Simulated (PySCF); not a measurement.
# hexafluoroethane (C₂F₆): NMR shifts, electronic excitations and K edges in gas and solvents

Aim: compute the NMR shifts, electronic excitations and K edges of hexafluoroethane (C₂F₆) (`FC(F)(F)C(F)(F)F`), and see what a dielectric continuum does where one was used.

Programs: PySCF 2.14.0, with density-fitted response routines of our own. Each step states its level of theory. These are calculated values for one molecule, in the gas phase or a continuum, unless marked as measured. Atoms are numbered from 0 throughout.

**Experimental background.**

M. E. Harding, PhD thesis, Mainz 2008 (Harding, Lenhart, Auer, Gauss, JCP 2008, 128, 244111) reports, for the gas: 19F shielding of F0, F2, F3, F5, F6, F7 282.6 ppm.

From Muller, Mokrushina, Arlt, J. Chem. Eng. Data 57 (2012) 1231, supporting information: dipole moment (phase not stated) 0 D.

NIST CCCBDB Release 22 (SRD 101), experimental polarizabilities reports, for the gas: polarisability 4.668 Å³.

How close the calculation comes is told below.

## (1) Starting geometry

8 atoms, charge 0, multiplicity 1; geometry from: GFN2-xTB. The atoms were then displaced at random by about 0.01 Å, so the start is not that level's minimum.

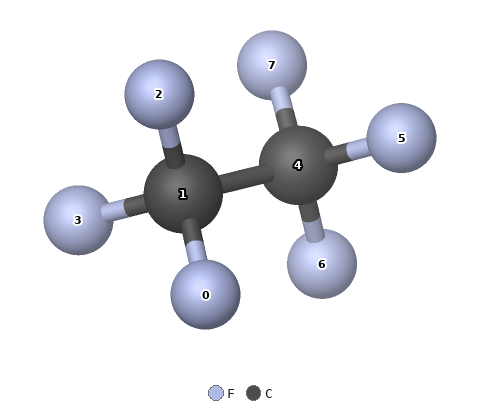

The starting geometry (fluorine light blue, carbon dark grey), atoms numbered.

## (2) Relaxing the molecule at PBE0-D3(BJ)/def2-SVP

What the job is given:

```
{"job": {"xc": "PBE0", "basis": "def2-SVP", "d3": "d3bj", "grid": 1, "shake": 0.01, "kind": "geom"}, "charge": 0, "multiplicity": 1}
F      1.419820    -0.317880    -1.027570
C      0.762510    -0.073700     0.112620
F      1.240060     1.036530     0.647360
F      1.049880    -1.081030     0.931630
C     -0.768570     0.065980    -0.132890
F     -1.024350     1.089550    -0.945340
F     -1.246850    -1.039790    -0.659910
F     -1.377370     0.301190     1.021650
```

The run is started by

```console
$ OMP_NUM_THREADS=1 python probes_run.py task.json out
```

This one command runs all jobs of the session in turn.

Standard output:

```text
step   0  E = -674.12231846  max force = 0.018011
step   1  E = -674.11625716  max force = 0.023251
step   2  E = -674.12192522  max force = 0.011286
step   3  E = -674.12357866  max force = 0.007060
step   4  E = -674.12387435  max force = 0.003100
step   5  E = -674.12389936  max force = 0.000921
step   6  E = -674.12390502  max force = 0.000357
optimisation converged
```

Run time: 59 s. Hardware: 1 thread of AMD EPYC, shared host; peak memory 0.47 GiB.

The steps of the relaxation: (the energy doesn't fall at every step)

```
step  energy from step 0 (eV)  largest force component (eV/Å)
   0                   0.0000                          0.9262
   1                   0.1649                          1.1956
   2                   0.0107                          0.5803
   3                  -0.0343                          0.3630
   4                  -0.0423                          0.1594
   5                  -0.0430                          0.0474
   6                  -0.0432                          0.0184
```

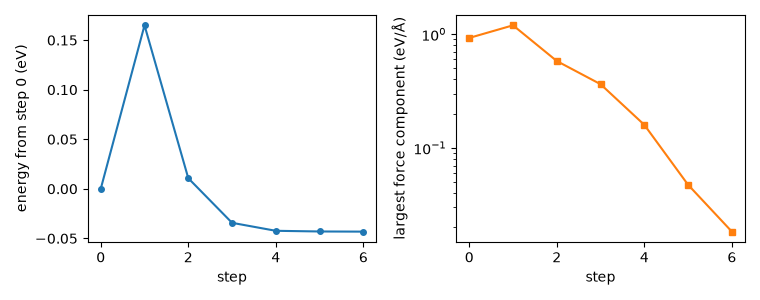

Energy and force, step by step.

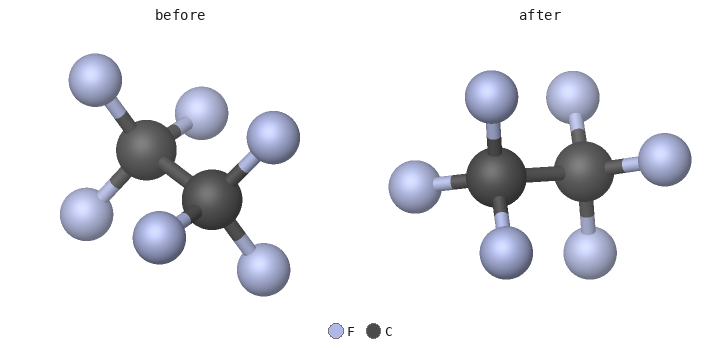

The geometry before (left) and after (right).

Close pairs (by a distance rule), those that changed most:

```
 bond  before (Å)  after (Å)  change (Å)
C1–C4       1.557      1.542      -0.015
F0–C1       1.339      1.324      -0.014
C4–F6       1.315      1.324      +0.009
C4–F5       1.332      1.324      -0.008
C1–F3       1.330      1.324      -0.006
C4–F7       1.326      1.324      -0.003
C1–F2       1.322      1.324      +0.002
```

The final coordinates are the input of the step that follows.

| at the end point | value |
| --- | --- |
| point group (found at 0.08 Å tolerance) | D3d |
| rotational constants (GHz, main isotopes) | 2.856, 1.859, 1.858 |
| dipole moment (D) | 0.00 |

## (3) NMR shieldings: PBE0/pcSseg-1 in chloroform

What the job is given:

```
{"job": {"kind": "nmr", "xc": "PBE0", "basis": "pcSseg-1", "solvent": "chloroform", "pop": true}, "charge": 0, "multiplicity": 1}
F      0.813432    -0.269314     1.515507
C     -0.075950     0.283352     0.705126
F      0.109619     1.593830     0.684633
F     -1.293889     0.022297     1.153277
C      0.089054    -0.288380    -0.717743
F      1.296357     0.000174    -1.177329
F     -0.064707    -1.602776    -0.691097
F     -0.819771     0.239680    -1.522119
```

Method: GIAO PBE0/pcSseg-1 NMR shielding, non-relativistic, IEF-PCM chloroform.

Standard output:

```text
coarse grid: 8688 points
cycle   1  E = -674.2653230348  dE =  1.587e+00  |g| = 1.203e+00  |ddm| = 2.469e+00
cycle   2  E = -673.9715057084  dE =  2.938e-01  |g| = 1.888e+00  |ddm| = 1.352e+00
cycle   3  E = -674.5021724062  dE = -5.307e-01  |g| = 4.186e-02  |ddm| = 8.221e-01
cycle   4  E = -674.5024049215  dE = -2.325e-04  |g| = 1.790e-02  |ddm| = 2.883e-02
cycle   5  E = -674.5024476864  dE = -4.276e-05  |g| = 2.252e-03  |ddm| = 1.025e-02
cycle   6  E = -674.5024486058  dE = -9.194e-07  |g| = 3.500e-04  |ddm| = 1.736e-03
final grid: 92040 points
cycle   7  E = -674.5861943043  dE = -4.931e-05  |g| = 5.118e-03  |ddm| = 1.617e-02
cycle   8  E = -674.5861904262  dE =  3.878e-06  |g| = 7.460e-03  |ddm| = 5.845e-03
cycle   9  E = -674.5861986893  dE = -8.263e-06  |g| = 2.089e-04  |ddm| = 3.110e-03
cycle  10  E = -674.5861986966  dE = -7.330e-09  |g| = 8.691e-05  |ddm| = 1.958e-04
cycle  11  E = -674.5861986979  dE = -1.242e-09  |g| = 1.236e-05  |ddm| = 5.769e-05
cycle  12  E = -674.5861986979  dE = -1.978e-11  |g| = 4.747e-06  |ddm| = 7.916e-06
converged SCF energy = -674.5861986979

GIAO shielding tensors (ppm)
atom      isotropic    diamagn.    paramagn.     s11        s22        s33       span
  0 F      276.658     471.324    -194.666    202.346    273.912    353.717    151.371
  1 C       63.254     240.303    -177.048     49.624     70.033     70.106     20.482
  2 F      276.851     471.327    -194.477    202.611    274.395    353.546    150.935
  3 F      276.838     471.352    -194.514    202.568    274.375    353.570    151.002
  4 C       63.314     240.347    -177.033     49.683     70.081     70.178     20.495
  5 F      276.869     471.297    -194.428    202.646    274.365    353.595    150.950
  6 F      276.892     471.318    -194.426    202.688    274.399    353.589    150.901
  7 F      276.883     471.318    -194.435    202.779    274.261    353.609    150.830
```

It took 21 s on 1 thread of AMD EPYC, shared host; peak memory 0.71 GiB.

Shifts follow as δ = σ(reference) − σ, with reference shieldings (ppm) from runs at the same level and on the same kind of geometry: 13C TMS 185.2, 19F CFCl3 179.6. The references are single molecules in the same continuum, so shifts against H2O, NH3, PH3, H3PO4 or CFCl3 are not on the usual liquid scales and can be off by tens of ppm. Atoms listed in one row are averaged.

| atoms | environment | σ (ppm) | δ (ppm) | measured |
| --- | --- | --- | --- | --- |
| C1, C4 | CF3 carbon | 63.3 | 121.9 | – |
| F0, F2, F3, F5, F6, F7 | fluorine of a CF3 group | 276.8 | -97.2 | 282.6 (σ) |

Measured data from: gas, 300 K; M. E. Harding, PhD thesis, Mainz 2008 (Harding, Lenhart, Auer, Gauss, JCP 2008, 128, 244111). (σ) marks an absolute shielding.

Charges from the same density, by scheme (e):

| atoms | Mulliken | IAO | Hirshfeld | ESP fit |
| --- | --- | --- | --- | --- |
| F0, F2, F3, F5, F6, F7 | -0.25 | -0.26 | -0.08 | -0.12 |
| C1, C4 | 0.75 | 0.78 | 0.24 | 0.37 |

ESP fit charges:

```csv
atom,value (e)
F0,-0.12
C1,0.35
F2,-0.12
F3,-0.12
C4,0.38
F5,-0.13
F6,-0.12
F7,-0.13
```

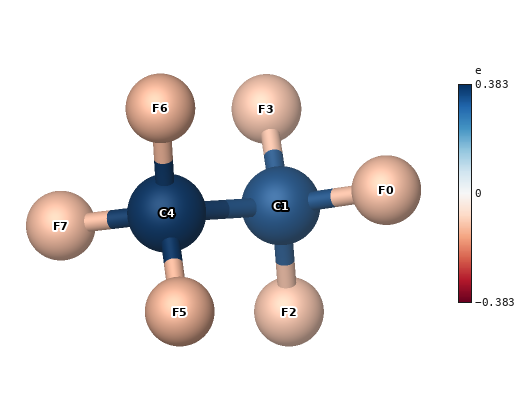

ESP fit charges, as colours on the atoms.

Mayer bond orders: F0–C1 1.03, C1–F2 1.03, C1–F3 1.03, C1–C4 0.91, C4–F5 1.03, C4–F6 1.03, C4–F7 1.03.

## (4) Nuclear shieldings: PBE0/pcSseg-1 in methanol

Settings changed since step 3:

```diff
@@ -1,2 +1,2 @@
-{"job": {"kind": "nmr", "xc": "PBE0", "basis": "pcSseg-1", "solvent": "chloroform", "pop": true}, "charge": 0, "multiplicity": 1}
+{"job": {"kind": "nmr", "xc": "PBE0", "basis": "pcSseg-1", "solvent": "methanol", "pop": false}, "charge": 0, "multiplicity": 1}
 F      0.813432    -0.269314     1.515507
```

Method: GIAO PBE0/pcSseg-1 NMR shielding, non-relativistic, IEF-PCM methanol.

Standard output:

```text
coarse grid: 8688 points
cycle   1  E = -674.2668149082  dE =  1.585e+00  |g| = 1.200e+00  |ddm| = 2.469e+00
cycle   2  E = -673.9789965080  dE =  2.878e-01  |g| = 1.875e+00  |ddm| = 1.342e+00
cycle   3  E = -674.5025120116  dE = -5.235e-01  |g| = 4.195e-02  |ddm| = 8.146e-01
cycle   4  E = -674.5027451786  dE = -2.332e-04  |g| = 1.792e-02  |ddm| = 2.877e-02
cycle   5  E = -674.5027882357  dE = -4.306e-05  |g| = 2.211e-03  |ddm| = 1.041e-02
cycle   6  E = -674.5027891283  dE = -8.926e-07  |g| = 3.399e-04  |ddm| = 1.699e-03
final grid: 92040 points
cycle   7  E = -674.5865343339  dE = -4.930e-05  |g| = 5.114e-03  |ddm| = 1.616e-02
cycle   8  E = -674.5865305084  dE =  3.826e-06  |g| = 7.435e-03  |ddm| = 5.824e-03
cycle   9  E = -674.5865387192  dE = -8.211e-06  |g| = 2.112e-04  |ddm| = 3.093e-03
cycle  10  E = -674.5865387267  dE = -7.497e-09  |g| = 8.837e-05  |ddm| = 1.999e-04
cycle  11  E = -674.5865387280  dE = -1.292e-09  |g| = 1.187e-05  |ddm| = 5.852e-05
cycle  12  E = -674.5865387280  dE = -1.637e-11  |g| = 4.710e-06  |ddm| = 7.621e-06
converged SCF energy = -674.5865387280

GIAO shielding tensors (ppm)
atom      isotropic    diamagn.    paramagn.     s11        s22        s33       span
  0 F      276.791     471.346    -194.555    202.457    274.048    353.868    151.411
  1 C       63.248     240.271    -177.023     49.636     70.018     70.090     20.455
  2 F      276.982     471.349    -194.367    202.720    274.529    353.696    150.975
  3 F      276.969     471.374    -194.404    202.676    274.511    353.720    151.044
  4 C       63.308     240.315    -177.008     49.694     70.065     70.163     20.469
  5 F      277.002     471.319    -194.317    202.756    274.503    353.746    150.990
  6 F      277.026     471.340    -194.314    202.801    274.536    353.740    150.939
  7 F      277.010     471.339    -194.329    202.883    274.391    353.756    150.872
```

Run time: 20 s. Hardware: 1 thread of AMD EPYC, shared host; peak memory 0.72 GiB.

Key values: δ C1 122.2, F0 -96.5 ppm (means over like atoms).

## (5) Shielding tensors: WP04/pcSseg-1 in chloroform

Settings changed since step 4:

```diff
@@ -1,2 +1,2 @@
-{"job": {"kind": "nmr", "xc": "PBE0", "basis": "pcSseg-1", "solvent": "methanol", "pop": false}, "charge": 0, "multiplicity": 1}
+{"job": {"kind": "nmr", "xc": "WP04", "basis": "pcSseg-1", "solvent": "chloroform", "pop": false}, "charge": 0, "multiplicity": 1}
 F      0.813432    -0.269314     1.515507
```

Method: GIAO WP04/pcSseg-1 NMR shielding, non-relativistic, IEF-PCM chloroform.

Standard output:

```text
coarse grid: 8688 points
cycle   1  E = -686.3431858653  dE =  1.637e+00  |g| = 1.776e+00  |ddm| = 2.503e+00
cycle   2  E = -685.3605802262  dE =  9.826e-01  |g| = 3.155e+00  |ddm| = 1.999e+00
cycle   3  E = -686.7898492792  dE = -1.429e+00  |g| = 1.222e-01  |ddm| = 1.373e+00
cycle   4  E = -686.7922588621  dE = -2.410e-03  |g| = 4.715e-02  |ddm| = 1.154e-01
cycle   5  E = -686.7926838301  dE = -4.250e-04  |g| = 4.862e-03  |ddm| = 3.040e-02
cycle   6  E = -686.7926869404  dE = -3.110e-06  |g| = 4.550e-04  |ddm| = 1.893e-03
final grid: 92040 points
cycle   7  E = -686.9033562157  dE = -6.576e-05  |g| = 7.105e-03  |ddm| = 2.007e-02
cycle   8  E = -686.9033456570  dE =  1.056e-05  |g| = 1.120e-02  |ddm| = 7.436e-03
cycle   9  E = -686.9033631965  dE = -1.754e-05  |g| = 3.638e-04  |ddm| = 4.538e-03
cycle  10  E = -686.9033632180  dE = -2.156e-08  |g| = 1.137e-04  |ddm| = 2.898e-04
cycle  11  E = -686.9033632204  dE = -2.332e-09  |g| = 2.421e-05  |ddm| = 7.080e-05
cycle  12  E = -686.9033632204  dE = -6.935e-11  |g| = 9.759e-06  |ddm| = 1.398e-05
converged SCF energy = -686.9033632204

GIAO shielding tensors (ppm)
atom      isotropic    diamagn.    paramagn.     s11        s22        s33       span
  0 F      269.675     473.899    -204.224    191.116    259.378    358.529    167.413
  1 C       47.308     241.525    -194.216     32.764     54.542     54.619     21.855
  2 F      269.864     473.901    -204.037    191.387    259.855    358.350    166.963
  3 F      269.863     473.928    -204.065    191.357    259.860    358.373    167.016
  4 C       47.377     241.559    -194.183     32.832     54.599     54.699     21.866
  5 F      269.913     473.869    -203.956    191.459    259.881    358.400    166.942
  6 F      269.923     473.891    -203.968    191.485    259.888    358.396    166.911
  7 F      269.916     473.892    -203.976    191.579    259.745    358.423    166.843
```

Run time: 20 s. Hardware: 1 thread of AMD EPYC, shared host; peak memory 0.72 GiB.

In short: δ C1 125.8, F0 -89.9 ppm (means over like atoms).

## (6) Shielding tensors: wB97X-D/pcSseg-1 in chloroform

Settings changed since step 5:

```diff
@@ -1,2 +1,2 @@
-{"job": {"kind": "nmr", "xc": "WP04", "basis": "pcSseg-1", "solvent": "chloroform", "pop": false}, "charge": 0, "multiplicity": 1}
+{"job": {"kind": "nmr", "xc": "wB97X-D", "basis": "pcSseg-1", "solvent": "chloroform", "pop": false}, "charge": 0, "multiplicity": 1}
 F      0.813432    -0.269314     1.515507
```

With the program's defaults for keys left out, this is: GIAO wB97X-D/pcSseg-1 NMR shielding, non-relativistic, IEF-PCM chloroform.

Standard output:

```text
coarse grid: 8688 points
cycle   1  E = -674.6477539681  dE =  1.695e+00  |g| = 1.336e+00  |ddm| = 2.422e+00
cycle   2  E = -674.5643188809  dE =  8.344e-02  |g| = 1.645e+00  |ddm| = 1.300e+00
cycle   3  E = -674.9543306129  dE = -3.900e-01  |g| = 6.134e-02  |ddm| = 6.700e-01
cycle   4  E = -674.9549398384  dE = -6.092e-04  |g| = 1.994e-02  |ddm| = 4.359e-02
cycle   5  E = -674.9550126639  dE = -7.283e-05  |g| = 2.271e-03  |ddm| = 1.668e-02
cycle   6  E = -674.9550147532  dE = -2.089e-06  |g| = 5.691e-04  |ddm| = 3.419e-03
final grid: 92040 points
cycle   7  E = -675.0386038965  dE = -1.416e-04  |g| = 9.295e-03  |ddm| = 3.330e-02
cycle   8  E = -675.0386063981  dE = -2.502e-06  |g| = 8.489e-03  |ddm| = 7.501e-03
cycle   9  E = -675.0386147993  dE = -8.401e-06  |g| = 9.623e-04  |ddm| = 3.311e-03
cycle  10  E = -675.0386149613  dE = -1.620e-07  |g| = 2.433e-04  |ddm| = 6.131e-04
cycle  11  E = -675.0386149710  dE = -9.761e-09  |g| = 1.600e-05  |ddm| = 1.625e-04
cycle  12  E = -675.0386149711  dE = -5.957e-11  |g| = 3.001e-06  |ddm| = 2.025e-05
converged SCF energy = -675.0386149711

GIAO shielding tensors (ppm)
atom      isotropic    diamagn.    paramagn.     s11        s22        s33       span
  0 F      279.115     471.657    -192.542    203.954    276.440    356.951    152.997
  1 C       63.345     240.427    -177.081     50.069     69.945     70.021     19.952
  2 F      279.298     471.660    -192.362    204.211    276.909    356.774    152.563
  3 F      279.304     471.685    -192.381    204.199    276.914    356.799    152.599
  4 C       63.404     240.470    -177.066     50.127     69.993     70.091     19.964
  5 F      279.337     471.631    -192.294    204.278    276.909    356.823    152.545
  6 F      279.338     471.650    -192.312    204.285    276.910    356.819    152.534
  7 F      279.335     471.650    -192.315    204.379    276.786    356.841    152.461
```

Run time: 25 s. Hardware: 1 thread of AMD EPYC, shared host; peak memory 0.74 GiB.

In short: δ C1 121.9, F0 -89.8 ppm (means over like atoms).

## (7) TDDFT and polarisability: wB97X-D/def2-SVPD

Settings changed since step 6:

```diff
@@ -1,2 +1,2 @@
-{"job": {"kind": "nmr", "xc": "wB97X-D", "basis": "pcSseg-1", "solvent": "chloroform", "pop": false}, "charge": 0, "multiplicity": 1}
+{"job": {"kind": "uv", "xc": "wB97X-D", "basis": "def2-SVPD", "dynamic": true, "nstates": 6, "ntriplets": 0}, "charge": 0, "multiplicity": 1}
 F      0.813432    -0.269314     1.515507
```

With the program's defaults for keys left out, this is: TDDFT wB97X-D/def2-SVPD, vertical, gas phase, core orbitals frozen in the response.

Standard output:

```text
coarse grid: 8688 points
cycle   1  E = -674.2409474946  dE =  1.653e+00  |g| = 1.267e+00  |ddm| = 3.204e+00
cycle   2  E = -674.1651018907  dE =  7.585e-02  |g| = 1.545e+00  |ddm| = 2.047e+00
cycle   3  E = -674.5326162612  dE = -3.675e-01  |g| = 6.880e-02  |ddm| = 1.089e+00
cycle   4  E = -674.5333671770  dE = -7.509e-04  |g| = 1.926e-02  |ddm| = 8.236e-02
cycle   5  E = -674.5334474563  dE = -8.028e-05  |g| = 2.391e-03  |ddm| = 2.525e-02
cycle   6  E = -674.5334495255  dE = -2.069e-06  |g| = 6.116e-04  |ddm| = 6.175e-03
final grid: 92040 points
cycle   7  E = -674.6149623214  dE = -1.719e-04  |g| = 9.864e-03  |ddm| = 1.425e-01
cycle   8  E = -674.6149660095  dE = -3.688e-06  |g| = 1.009e-02  |ddm| = 2.189e-02
cycle   9  E = -674.6149797699  dE = -1.376e-05  |g| = 9.010e-04  |ddm| = 5.883e-03
cycle  10  E = -674.6149799080  dE = -1.381e-07  |g| = 3.832e-04  |ddm| = 1.694e-03
cycle  11  E = -674.6149799330  dE = -2.500e-08  |g| = 2.378e-05  |ddm| = 5.469e-04
cycle  12  E = -674.6149799331  dE = -1.085e-10  |g| = 3.681e-06  |ddm| = 3.134e-05
converged SCF energy = -674.6149799331

Static polarisability (au): isotropic 31.484, principal 31.453 31.454 31.545

Singlet excitations
state   eV       nm        f      main configurations
  1  11.7152    105.8   0.00000   H->L 0.95
  2  11.8766    104.4   0.03450   H->L+1 0.72, H->L+4 0.21
  3  11.8923    104.3   0.03404   H->L+2 0.72, H->L+5 0.20
  4  12.6776     97.8   0.00002   H-1->L 0.80, H-2->L+3 0.12
  5  12.7458     97.3   0.21353   H->L+3 0.90
  6  12.8065     96.8   0.00000   H-2->L 0.71, H-1->L+3 0.18
```

It took 63 s on 1 thread of AMD EPYC, shared host; peak memory 0.8 GiB.

Frontier orbitals and where they lie:

```csv
orbital,eV,atoms
HOMO−3,-15.12,"F7 26 %, F0 26 %, F3 14 %"
HOMO−2,-14.96,"F0 17 %, F5 17 %, F7 17 %"
HOMO−1,-14.75,"F0 17 %, F7 17 %, F5 17 %"
HOMO,-13.54,"C1 15 %, C4 15 %, F3 12 %"
LUMO,2.33,"C1 21 %, C4 21 %, F7 10 %"
LUMO+1,3.21,"F0 20 %, F7 20 %, F3 12 %"
LUMO+2,3.21,"F2 18 %, F6 17 %, F5 17 %"
```

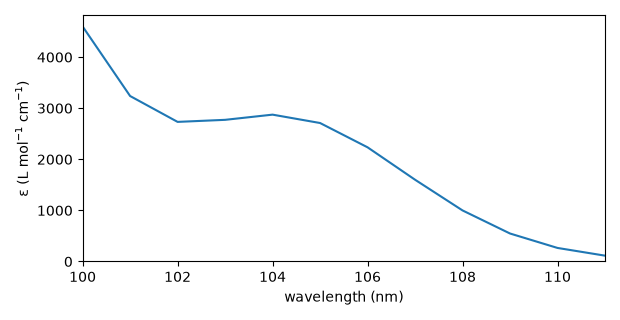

Absorption spectrum: each of the 6 states is a Gaussian band of 0.4 eV half-width at 1/e. Beyond the last state computed it falls off for lack of states.

Ground-state properties from the same run:

```csv
property,computed,measured
dipole moment (D),0.00,0.00
polarisability (Å³),4.67,4.67
HOMO–LUMO gap (eV),15.88,–
−ε(HOMO) (eV),13.54,–
C6 with itself (au),668,–
```

Measured: unstated (gas or solution; conformer average); Muller, Mokrushina, Arlt, J. Chem. Eng. Data 57 (2012) 1231, supporting information; gas; NIST CCCBDB Release 22 (SRD 101), experimental polarizabilities.

## (8) TDDFT and polarisability: wB97X-D/def2-SVPD in chloroform

Settings changed since step 7:

```diff
@@ -1,2 +1,2 @@
-{"job": {"kind": "uv", "xc": "wB97X-D", "basis": "def2-SVPD", "dynamic": true, "nstates": 6, "ntriplets": 0}, "charge": 0, "multiplicity": 1}
+{"job": {"kind": "uv", "xc": "wB97X-D", "basis": "def2-SVPD", "solvent": "chloroform", "nstates": 6, "ntriplets": 0}, "charge": 0, "multiplicity": 1}
 F      0.813432    -0.269314     1.515507
```

With the program's defaults for keys left out, this is: TDDFT wB97X-D/def2-SVPD, vertical, IEF-PCM chloroform (non-equilibrium linear response), core orbitals frozen in the response.

Standard output:

```text
coarse grid: 8688 points
cycle   1  E = -674.2444924822  dE =  1.650e+00  |g| = 1.259e+00  |ddm| = 3.205e+00
cycle   2  E = -674.1788705754  dE =  6.562e-02  |g| = 1.516e+00  |ddm| = 2.054e+00
cycle   3  E = -674.5332658486  dE = -3.544e-01  |g| = 6.961e-02  |ddm| = 1.086e+00
cycle   4  E = -674.5340322144  dE = -7.664e-04  |g| = 1.883e-02  |ddm| = 8.324e-02
cycle   5  E = -674.5341109297  dE = -7.872e-05  |g| = 2.265e-03  |ddm| = 2.561e-02
cycle   6  E = -674.5341129160  dE = -1.986e-06  |g| = 5.562e-04  |ddm| = 6.185e-03
final grid: 92040 points
cycle   7  E = -674.6156369032  dE = -1.723e-04  |g| = 9.845e-03  |ddm| = 1.428e-01
cycle   8  E = -674.6156406732  dE = -3.770e-06  |g| = 1.006e-02  |ddm| = 2.197e-02
cycle   9  E = -674.6156543409  dE = -1.367e-05  |g| = 8.779e-04  |ddm| = 5.875e-03
cycle  10  E = -674.6156544726  dE = -1.317e-07  |g| = 3.768e-04  |ddm| = 1.723e-03
cycle  11  E = -674.6156544969  dE = -2.436e-08  |g| = 2.222e-05  |ddm| = 5.503e-04
cycle  12  E = -674.6156544970  dE = -9.481e-11  |g| = 3.040e-06  |ddm| = 2.976e-05
converged SCF energy = -674.6156544970

Static polarisability (au): isotropic 35.803, principal 35.287 36.058 36.065

Singlet excitations
state   eV       nm        f      main configurations
  1  11.6700    106.2   0.00000   H->L 0.95
  2  11.8517    104.6   0.04407   H->L+1 0.72, H->L+4 0.21
  3  11.8672    104.5   0.04351   H->L+2 0.72, H->L+5 0.21
  4  12.6377     98.1   0.00011   H-1->L 0.80, H-2->L+3 0.12
  5  12.6714     97.8   0.25159   H->L+3 0.89
  6  12.7627     97.1   0.00000   H-2->L 0.71, H-1->L+3 0.18
```

It took 50 s on 1 thread of AMD EPYC, shared host; peak memory 0.8 GiB.

This run: HOMO -13.44 eV, LUMO 2.39 eV; lowest singlet 11.67 eV.

(Part 1 of 2 ends here.)
